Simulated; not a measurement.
# Charge states of Zn_Al in AlN

Zn on an Al site (Zn_Al) in AlN (P6₃mc), in a supercell of 72 atoms. The total energies were computed with r²SCAN. Formation energies are given with chemical potentials of the pure elements. For Al that is the Al-rich limit. Other conditions shift all charge states alike, by an amount that depends on the compounds of Zn too. Each straight piece belongs to one charge state, whose charge is the slope; dots mark the transition levels.

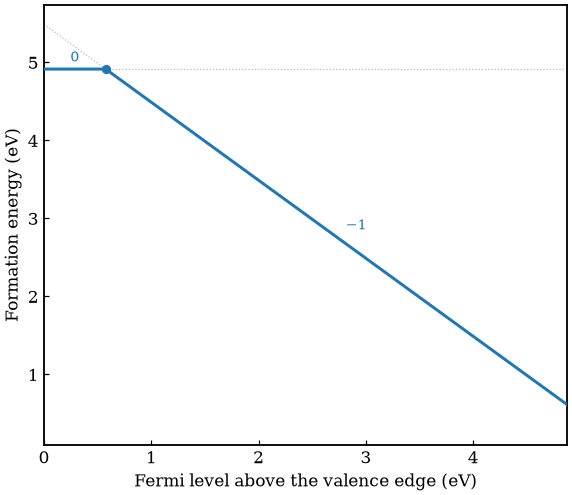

**Which charge state is the lowest with the Fermi level 3.9 eV above the valence edge, and what does the defect cost there?** −1, at 1.59 eV.

**Where is the level ε(0/−1)?** 0.57 eV above the valence edge, which is 4.30 eV below the conduction edge.

**Does it act as a donor or an acceptor when the Fermi level is in the middle of the gap?** As an acceptor: it is negatively charged.

Charge states from +1 to −1 were run. In charge state +1 carriers would sit in a band of the host, so it is left out. Charged states carry corrections for the periodic images and the potential's zero, of up to 0.21 eV. The gap is 4.88 eV in r²SCAN, as a rule still less than the measured one. The chemical potential of Zn is that of the pure element; where a compound with the host's elements holds it more firmly, the true limit is lower, which raises all these energies alike and leaves the levels alone.

Wall times in the study that this comes from, which may hold more runs than are used here, all on 4 threads of Arm Neoverse V1, shared host:

| run | level | formula | atoms | charge | k-mesh | cutoff | runs | wall time |
| --- | --- | --- | --- | --- | --- | --- | --- | --- |
| cell relaxation | r2SCAN | AlN | 4 | 0 | 10×10×6 | 500 eV | 1 | 6.7 s |
| SCF | r2SCAN | AlN | 4 | 0 | 10×10×6 | 500 eV | 1 | 1.6 s |
| SCF | r2SCAN | AlN | 72 | 0 | 1×1×1 | 500 eV | 1 | 10 s |
| relaxation of atoms | r2SCAN | AlN | 72 | 0 | 1×1×1 | 500 eV | 2 | 26 to 75 s each |
| relaxation of atoms | r2SCAN | Al35ZnN36 | 72 | -1 to +1 | 1×1×1 | 500 eV | 2 | 83 s to 2.9 min each |
| relaxation of atoms | r2SCAN, spin-polarised | Al35ZnN36 | 72 | 0 to +1 | 1×1×1 | 500 eV | 2 | 4.7 to 5 min each |
| relaxation of atoms and bands | r2SCAN | AlN | 8 | 0 | 3×3×1 | 500 eV | 1 | 11 s |
| SCF, from a saved state | r2SCAN | Al35ZnN36 | 72 | -1 to +1 | 2×2×2 | 500 eV | 2 | 83 to 98 s each |
| SCF, from a saved state | r2SCAN, spin-polarised | Al35ZnN36 | 72 | 0 | 2×2×2 | 500 eV | 3 | 3.7 to 3.8 min each |
| SCF and fields at the nuclei, from a saved state | r2SCAN, spin-polarised | Al35ZnN36 | 72 | 0 to +1 | 2×2×2 | 500 eV | 2 | 3.3 to 3.7 min each |
| SCF and bands | r2SCAN | AlN | 8 | 0 | 6×6×2 | 500 eV | 1 | 7.3 s |
| place-levels (post-processing) | r2SCAN | Al35ZnN36 | 72 | 0 | – | – | 1 | 0.45 s |

Each time is that of one step. Some steps read the files of earlier runs, which need not all be listed here.
